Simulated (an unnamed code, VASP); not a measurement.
# Li2O in two plane-wave programs

Wanted: the spread between two codes on one cell, functional and k mesh. The cell is taken from a series of runs on this material, whose earlier steps may have relaxed or scaled it; both programs get it as it stands.

Main program and level: unnamed code; plane waves, with VASP 6.6.1 beside it; single point at PBE.

**1. The structure**

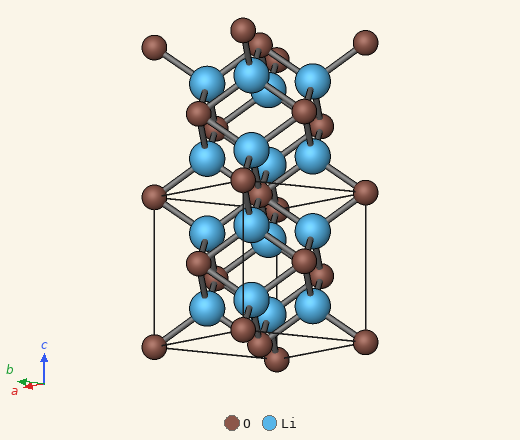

The cell as given, from a free direction (oxygen brown, lithium blue). 1×1×2 cells are drawn. This picture shows the conventional cell, with its axes. Some periodic images of atoms are drawn too.

**2. The unnamed code: single point, PBE**

The unnamed code runs on its default PAW (the set named soft_2) files.

A single point gives forces, pressure and levels at one fixed geometry, so differences don't come from the geometry; what else differs is listed under the comparison.

input.yaml

```yaml
crystal:
  lattice:
    - [0.0, 2.305, 2.305]
    - [2.305, 0.0, 2.305]
    - [2.305, 2.305, 0.0]
  atoms:
    - { symbol: O, position: [0.0, 0.0, 0.0] }
    - { symbol: Li, position: [0.75, 0.75, 0.75] }
    - { symbol: Li, position: [0.25, 0.25, 0.25] }
hamiltonian:
  xc: pbe
  pseudopotentials: { kind: paw }
kpoints:
  mp_grid: { grid: [4, 4, 4] }
  band_path:
    path:
      - [0.0, 0.0, 0.0]
      - [0.18182, 0.0, 0.18182]
      - [0.36364, 0.0, 0.36364]
      - [0.5, 0.0, 0.5]
      - [0.5, 0.09091, 0.59091]
      - [0.5, 0.18182, 0.68182]
      - [0.5, 0.25, 0.75]
      - [0.45455, 0.29545, 0.75]
      - [0.40909, 0.34091, 0.75]
      - [0.375, 0.375, 0.75]
      - [0.20455, 0.20455, 0.40909]
      - [0.06818, 0.06818, 0.13636]
      - [0.04545, 0.04545, 0.04545]
      - [0.22727, 0.22727, 0.22727]
      - [0.40909, 0.40909, 0.40909]
      - [0.51136, 0.47727, 0.51136]
      - [0.55682, 0.38636, 0.55682]
      - [0.60227, 0.29545, 0.60227]
      - [0.61364, 0.25, 0.63636]
      - [0.56818, 0.25, 0.68182]
      - [0.51136, 0.25, 0.73864]
      - [0.5, 0.29545, 0.70455]
      - [0.5, 0.38636, 0.61364]
      - [0.5, 0.47727, 0.52273]
      - [0.47727, 0.47727, 0.54545]
      - [0.43182, 0.43182, 0.63636]
      - [0.38636, 0.38636, 0.72727]
      - [0.60227, 0.20455, 0.60227]
      - [0.55682, 0.11364, 0.55682]
      - [0.5, 0.0, 0.5]
    npoints: 1
scf:
  occupations: { method: gaussian, width: 0.01 }
  n_extra_bands: 7
output:
  forces: true
  stress: true
  eigenvalues: true
  write_density: true
  write_potential: true
  elf: true
  volumetric_format: npy
```

Command:

```sh
$ dft run input.yaml --threads 2 --pin off --max-ram 4608MiB --backend cpu --events-out ev --progress --plain --runs-dir out
```

Numbers of over 12 decimals in the logs are rounded to 6 here.

The program printed:

```text
scf.n_extra_bands = 7 over 6 filled bands (N_el = 12.0): the run solves 13 bands
Engine: dft, aarch64-unknown-linux-gnu
Pseudopotentials: kind: paw
Pseudopotential: O, paw, valence charge 6, recommended cutoff 420 eV (normal), O.paw
Pseudopotential: Li, paw, valence charge 3, recommended cutoff 420 eV (normal), Li.paw
Functional definition: PBE
  parameter kappa = 0.804
  parameter beta = 0.066725
  exchange = pbe_x(kappa = kappa, mu = beta*pi^2/3)
  correlation = pbe_c(beta = beta)
Crystal: 3 atoms, lattice volume = 24.493 Å³
Basis set: ecut = 420 eV, 531 PW (Γ), exchange–correlation on 48×48×48 points (8 copies of the dense FFT grid, shifted against one another)
Bands: 13, of which v1, the nominal top of the filled ones, is band 6 counted from 1 (5 counted from 0)
Symmetry: 48 space group operations
Space group: Fm-3m (ITA 225), of the structure as read, at distance tolerance 2.9e-5 Å
k-points: 8 of 64
Non-local potential: O, projectors of the file, l = 0: 2, l = 1: 2, l = 2: 1
Non-local potential: Li, projectors of the file, l = 0: 3, l = 1: 2, l = 2: 1
PAW form: soft (Blöchl's): semilocal exchange-correlation on the pseudo side does not see the compensation charge
PAW one-centre angular grid: O, 110 points (default); XC on 64 Gauss nodes
PAW one-centre angular grid: Li, 110 points (default); XC on 64 Gauss nodes
Initial density: superposition of atomic densities (neutral atoms: chi_scale 0, normalization atom), corrected by the library's trained network
Initial wavefunctions: pseudopotential atomic-orbital guess
Functional: x = pbe(κ = 0.804, μ = 0.219515), c = pbe(β = 0.066725)
SCF iter   1: F=—  HF=-979.859626 eV  |F-HF|=—  |Δ(HF+E_count)|=         —  Δρ=5.39e-4  dr2=1.93e-5  ethr=1.77e-3  ⟨swp⟩=5.6  Hψ=531  notcnv=0
preconditioner: auto → none  [insulator: Δε(μ)=5.000 eV  Ē_g=19.423 eV  σ=0.010 eV  W_gap=1.00  n_scr=8 (ndim 8)  ℏωp=21.2 eV  f_vac=0.000  D(μ)=0.00/eV (n_scr^D=0)  ε∞_Penn≈2.2]
SCF iter   2: F=—  HF=-979.859625 eV  |F-HF|=—  |Δ(HF+E_count)|=   8.50e-7  Δρ=4.73e-4  dr2=3.57e-5  ethr=1.61e-7  ⟨swp⟩=2.0  Hψ=239  notcnv=0  defer=18
SCF iter   3: F=—  HF=-979.859635 eV  |F-HF|=—  |Δ(HF+E_count)|=   1.04e-5  Δρ=2.38e-4  dr2=8.88e-6  ethr=1.61e-7  ⟨swp⟩=2.1  Hψ=114  notcnv=0  defer=18
iter 4 did not close the SCF: its close was put off for the readings that it lacked (scf_convergence_deferred on its scf_iter line)
SCF iter   4: F=-979.859643 eV  HF=-979.859643 eV  |F-HF|=3.11e-8  |Δ(HF+E_count)|=   7.28e-6  Δρ=2.03e-5  dr2=3.01e-8  ethr=7.40e-8  ⟨swp⟩=2.0  Hψ=113  notcnv=0  defer=18
iter 5 did not close the SCF: its close was put off for the readings that it lacked (scf_convergence_deferred on its scf_iter line)
SCF iter   5: F=-979.859643 eV  HF=-979.859643 eV  |F-HF|=3.18e-12  |Δ(HF+E_count)|=   3.36e-8  Δρ=1.39e-6  dr2=2.27e-10  ethr=2.51e-10  ⟨swp⟩=2.4  Hψ=118  notcnv=0  defer=18
SCF iter   6: F=-979.859643 eV  HF=-979.859643 eV  |F-HF|=4.09e-12  |Δ(HF+E_count)|=  9.69e-11  Δρ=2.29e-7  dr2=8.14e-12  ethr=1.89e-12  ⟨swp⟩=6.0  Hψ=484  notcnv=0
SCF 1 converged in 6 iterations: F = -979.859643 eV  dr2 = 8.14e-12
  greatest PAW one-centre occupation: 1.000 electrons in one spin orbital (limit 2), on the Li atom at site 2 (counted from 0), in its partial waves of l = 0
NSCF: frozen V_eff on 30 k-points
SCF converged after 6 iterations
Free energy (F): -979.859643 eV
Harris-Foulkes:  -979.859643 eV  (|F-HF|=4.09e-12)
Internal energy: -979.859643 eV  (E = F + TS)
E sigma→0 (E₀):  -979.859643 eV
Fermi energy:    5.478152 eV
--- Per-component energies (eV) ---
  E_band       = -173.170964
  E_kinetic    = 222.829709
  E_local      = -566.677262  (includes V_loc(G=0)·N_el)
  E_nonlocal   = -18.062462
  E_hartree    = 187.381681
  E_xc         = -97.607935
  E_vxc        = -124.919086  (∫ρ·V_xc dr)
  E_paw        = -200.244483  (= ΣΔE_a)
  E_vpaw       = -61.107796  (= ΣTr[D̂ρ^β])
  E_aug_tail   = 0.002620  (compensation charges beyond the density's cutoff)
  E_ewald      = -507.481511
  E_smearing   = -0.000000  (= −TS)
  E_closure    = -0.000000  (closes the sum)
  Σ components = -979.859643   (vs F -979.859643, Δ=0.00e0)
--- Forces (eV/Å), atoms counted from 1 ---
  atom   1  O     -0.00000000     0.00000000     0.00000000
  atom   2  Li     0.00000000    -0.00000000     0.00000000
  atom   3  Li     0.00000000    -0.00000000    -0.00000000
  max |Σ_I F_I| component: 2.78e-17 eV/Å
--- Stress (GPa, compression-positive) ---
        0.866568       0.000000       0.000000
        0.000000       0.866568      -0.000000
       -0.000000       0.000000       0.866568
  P = ⅓ Tr σ = 0.8666 GPa (8.666 kbar)
--- Band table (eV; the first three rows and the last of 8) ---
  k-point 0: bands = [... 2 lower, -12.4746, 2.9773, 2.9773, 2.9773, 8.2874, 14.9536, 14.9536, 14.9536, ... 3 higher]
  k-point 1: bands = [... 2 lower, -12.3687, 1.4187, 2.7408, 2.7408, 9.7059, 14.7545, 15.4310, 15.4310, ... 3 higher]
  k-point 2: bands = [... 2 lower, -12.2510, 0.1944, 2.5292, 2.5292, 12.2346, 12.8482, 15.0846, 15.0846, ... 3 higher]
  k-point 7: bands = [... 2 lower, -12.1929, 1.1449, 1.4822, 1.4822, 10.1814, 13.4524, 17.1552, 17.1552, ... 3 higher]
```

The job ended after 1 s (2 threads of Arm Neoverse N1, shared host; peak memory 0.24 GiB).

**3. VASP: single point, PBE**

The same cell, functional, mesh and smearing now go to VASP, with its own data sets and cutoff.

Lines of VASP's logs that name or quote its potential files are left out.

INCAR

```
SYSTEM = Li2O
PREC = Accurate
ENCUT = 700
EDIFF = 1E-06
NELM = 100
ISMEAR = 0
SIGMA = 0.01
LREAL = .FALSE.
ALGO = Normal
GGA = PE
NBANDS = 12
LORBIT = 11
LWAVE = .FALSE.
LCHARG = .FALSE.
KPAR = 2
ISIF = 2
```

POSCAR

```
Li2O
1.0
    0.0000000000      2.3050000000      2.3050000000
    2.3050000000      0.0000000000      2.3050000000
    2.3050000000      2.3050000000      0.0000000000
O Li
1 2
Direct
    0.0000000000      0.0000000000      0.0000000000
    0.7500000000      0.7500000000      0.7500000000
    0.2500000000      0.2500000000      0.2500000000
```

KPOINTS

```
Automatic mesh
0
Gamma
4 4 4
0 0 0
```

PAW data sets: O_GW and Li_sv_GW (PBE family, release 64).

Command:

```sh
$ mpirun -np 2 vasp_std
```

The program printed:

```text
[banner, memory and clock lines left out]
running    2 mpi-ranks, on    1 nodes
 distrk:  each k-point on    1 cores,    2 groups
 distr:  one band on    1 cores,    1 groups

 POSCAR found type information on POSCAR O Li
 POSCAR found :  2 types and       3 ions
 LDA part: xc-table for (Slater+PW92), standard interpolation
 POSCAR, INCAR and KPOINTS ok, starting setup
 FFT: planning ... GRIDC
 FFT: planning ... GRID_SOFT
 FFT: planning ... GRID
 WAVECAR not read
 entering main loop
       N       E                     dE             d eps       ncg     rms          rms(c)
DAV:   1     0.909262634139E+02    0.90926E+02   -0.79889E+03   196   0.132E+03
DAV:   2    -0.129728544756E+02   -0.10390E+03   -0.88091E+02   196   0.413E+02
DAV:   3    -0.196871480390E+02   -0.67143E+01   -0.66420E+01   256   0.894E+01
DAV:   4    -0.198043795136E+02   -0.11723E+00   -0.11697E+00   224   0.130E+01
DAV:   5    -0.198064960578E+02   -0.21165E-02   -0.21165E-02   264   0.189E+00    0.134E+01
DAV:   6    -0.179684807839E+02    0.18380E+01   -0.92458E+00   292   0.320E+01    0.120E+01
DAV:   7    -0.179246796653E+02    0.43801E-01   -0.18521E-01   280   0.660E+00    0.768E+00
DAV:   8    -0.179200574527E+02    0.46222E-02   -0.66352E-02   220   0.492E+00    0.931E-01
DAV:   9    -0.179185949872E+02    0.14625E-02   -0.48257E-03   268   0.123E+00    0.359E-01
DAV:  10    -0.179191063551E+02   -0.51137E-03   -0.99584E-04   204   0.289E-01    0.260E-02
DAV:  11    -0.179191093619E+02   -0.30068E-05   -0.11429E-05   232   0.382E-02    0.123E-02
DAV:  12    -0.179191127009E+02   -0.33390E-05   -0.12116E-05   208   0.312E-02    0.118E-02
DAV:  13    -0.179191120834E+02    0.61756E-06   -0.19677E-06   128   0.198E-02
   1 F= -.17919112E+02 E0= -.17919112E+02  d E =-.177325E-58
```

Parts of OUTCAR (step 3):

```text
ion  position               nearest neighbor table
   1  0.000  0.000  0.000-   2 2.00   3 2.00   2 2.00   2 2.00   2 2.00   3 2.00   3 2.00   3 2.00

  LATTYP: Found a face centered cubic cell.
 ALAT       =     4.6100000000

 Subroutine GETGRP returns: Found 48 space group operations
 (whereof 48 operations were pure point group operations)

The static configuration has the point symmetry O_h .

 Found      8 irreducible k-points:

   k-points           NKPTS =      8   k-points in BZ     NKDIM =      8   number of bands    NBANDS=     12

   dimension x,y,z NGX =    28 NGY =   28 NGZ =   28
   dimension x,y,z NGXF=    56 NGYF=   56 NGZF=   56

   ENCUT  =  700.0 eV  51.45 Ry    7.17 a.u.   7.03  7.03  7.03*2*pi/ulx,y,z

   NELECT =      12.0000    total number of electrons

 k-points in reciprocal lattice and weights: Automatic mesh
   0.00000000  0.00000000  0.00000000       0.016
   0.25000000  0.00000000  0.00000000       0.125
   0.50000000  0.00000000  0.00000000       0.062
   0.25000000  0.25000000  0.00000000       0.094
   0.50000000  0.25000000  0.00000000       0.375
  -0.25000000  0.25000000  0.00000000       0.188
   0.50000000  0.50000000  0.00000000       0.047
  -0.25000000  0.50000000  0.25000000       0.094

 average (electrostatic) potential at core
       1 -71.7399       2 -38.0740       3 -38.0740

 E-fermi :   0.7487

 k-point     1 :       0.0000    0.0000    0.0000
  band No.  band energies     occupation
    ...
      2     -41.9636      2.00000
      3     -14.8210      2.00000
      4       0.6360      2.00000
      5       0.6360      2.00000
      6       0.6360      2.00000
      7       5.9340      0.00000
      8      12.5999      0.00000
      9      12.5999      0.00000
     10      12.5999      0.00000
     11      19.7015      0.00000
    ...

 k-point     2 :       0.2500    0.0000    0.0000
  band No.  band energies     occupation
    ...
      2     -42.0068      2.00000
      3     -14.7167      2.00000
      4      -0.9255      2.00000
      5       0.3983      2.00000
      6       0.3983      2.00000
      7       7.3545      0.00000
      8      12.3993      0.00000
      9      13.0780      0.00000
     10      13.0780      0.00000
     11      17.4885      0.00000
    ...

 k-point     3 :       0.5000    0.0000    0.0000
  band No.  band energies     occupation
    ...
      2     -42.1185      2.00000
      3     -14.6007      2.00000
      4      -2.1497      2.00000
      5       0.1865      2.00000
      6       0.1865      2.00000
      7       9.8858      0.00000
      8      10.4913      0.00000
      9      12.7308      0.00000
     10      12.7309      0.00000
     11      18.5361      0.00000
    ...

  Total        0.1013245      0.1013245      0.1013245      0.0000000      0.0000000      0.0000000
  in kB        6.6279942      6.6279942      6.6279942      0.0000000      0.0000000      0.0000000
  external PRESSURE =       6.6279942 kB  Pullay stress =       0.0000000 kB

  energy-cutoff  :      700.00
  volume of cell :       24.49
      direct lattice vectors                 reciprocal lattice vectors
     0.000000000  2.305000000  2.305000000    -0.216919740  0.216919740  0.216919740
     2.305000000  0.000000000  2.305000000     0.216919740 -0.216919740  0.216919740
     2.305000000  2.305000000  0.000000000     0.216919740  0.216919740 -0.216919740

 POSITION                                       TOTAL-FORCE (eV/Angst)
 -----------------------------------------------------------------------------------
      0.00000      0.00000      0.00000         0.000000     -0.000000      0.000000
      3.45750      3.45750      3.45750        -0.000000     -0.000000     -0.000000
      1.15250      1.15250      1.15250         0.000000      0.000000      0.000000
 -----------------------------------------------------------------------------------
    total drift:                                0.000000      0.000000      0.000000

  FREE ENERGIE OF THE ION-ELECTRON SYSTEM (eV)
  ---------------------------------------------------
  free  energy   TOTEN  =       -17.9191120834 eV

  energy  without entropy=      -17.9191120834  energy(sigma->0) =      -17.91911208

 total charge
# of ion       s       p       d       tot
------------------------------------------
    1        1.504   3.455   0.000   4.959
    2        2.006   0.082   0.002   2.090
    3        2.006   0.082   0.002   2.090
--------------------------------------------------
tot          5.517   3.619   0.004   9.139

[... 3 further parts left out ...]
```

The run ends at a pressure of 0.66 GPa.

**4. Differences**

Known differences besides the PAW data sets themselves: the cutoff is 420 eV in the unnamed code and 700 eV in VASP; VASP leaves aspherical gradient terms in its spheres out (LASPH is not set), the unnamed code keeps them. Total energies have different zeros and are not compared.

Both answers:

```tsv
quantity	unnamed code	VASP	difference
pressure (GPa)	0.87	0.66	+0.20
gap on the k mesh (eV)	5.002	4.991	+0.010
```

The unnamed code's pressure holds a Pulay correction of 0.48 GPa; VASP's holds none.

**5. Further runs**

How far does this hang on the set-up? Further runs change one program's set-up at a time, as the table lists.

```tsv
run	difference in gap on the k mesh (eV)
as above	0.010
VASP with the data sets O_h and Li_sv and a cutoff of 1230 eV	0.012
```

**6. What came out**

| Item | Value |
| --- | --- |
| difference in gap on the k mesh (single point, PBE) | 0.010 eV |

What this shows: The difference in gap on the k mesh is 0.010 eV (single point, PBE), within the 0.08 eV picked in this series as the mark of a large difference. For single point, PBE: no further run halves the difference in gap on the k mesh. Differences of this kind measure data sets and numerical settings, not the functional's error against experiment.

[Lines on the potential files, build, host, timing and source positions are cut from VASP's logs without a mark.]

[Logs are printed without paths, hosts, clocks, repeated set-up lines and the standing remarks that a program may print on its own settings, such as how far it seeks lower states.]

[Hosts, paths, dates, database ids (printed as entryN), source tags and the programs' standing remarks are cut or masked in the printed files.]
